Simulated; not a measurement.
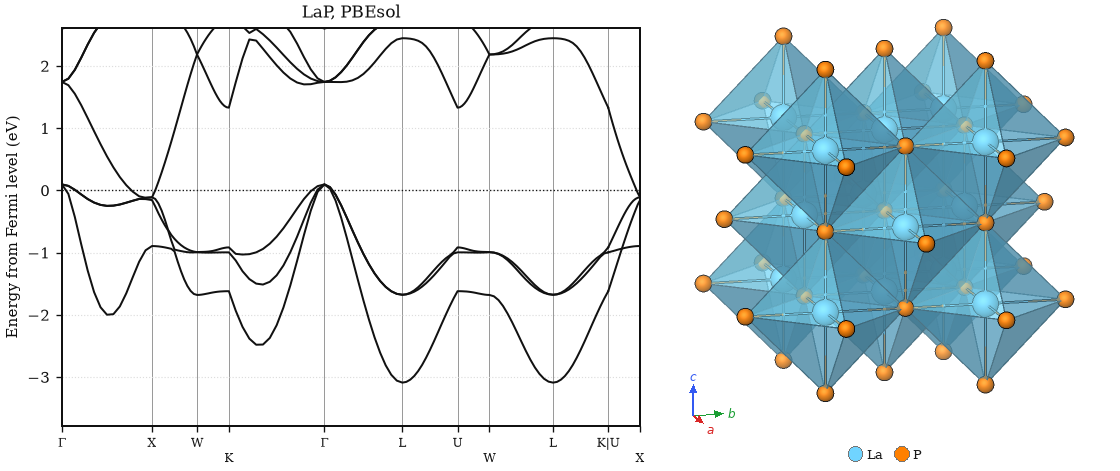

Band structure, beside the structure. Energies are counted from the Fermi level.

System: rocksalt LaP, space group Fm-3m (No. 225), 2 atoms in the primitive cell.

```cif
data_structure
_symmetry_space_group_name_H-M 'P 1'
_symmetry_Int_Tables_number 1
_cell_length_a 4.2603
_cell_length_b 4.2603
_cell_length_c 4.2603
_cell_angle_alpha 60.000
_cell_angle_beta 60.000
_cell_angle_gamma 60.000
_cell_volume 54.68
loop_
_atom_site_label
_atom_site_type_symbol
_atom_site_fract_x
_atom_site_fract_y
_atom_site_fract_z
_atom_site_occupancy
La1 La 0.00000 0.00000 0.00000 1
P1 P 0.50000 0.50000 0.50000 1
```

Method: PBEsol, built-in PAW, no spin polarisation, no spin-orbit coupling, 8×8×8 k mesh, 420 eV cutoff, Fermi-Dirac smearing of 0.05 eV.

Is there a gap at the Fermi level?

A metal: bands cross the Fermi level along this path.

Which levels at L lie nearest to the Fermi level?

At L the nearest levels lie 1.68 eV below and 2.45 eV above the Fermi level.

Spin-orbit coupling is left out, which matters for La. The bands overlap only a little at an even electron count, and semilocal functionals can close small gaps, so the real material need not be a metal. The PAW data sets were made with another functional.

A run of the PBEsol band structure behind this (2 atoms in its input) took 4.1 s on one thread of Intel Xeon at 2.3 GHz, with a peak memory of 0.37 GiB. The command was `dft run input.yaml --threads 1 --pin off --max-ram 3584MiB --backend cpu --events-out ev --progress --plain --runs-dir out`. The host was shared, and the program was a development build.
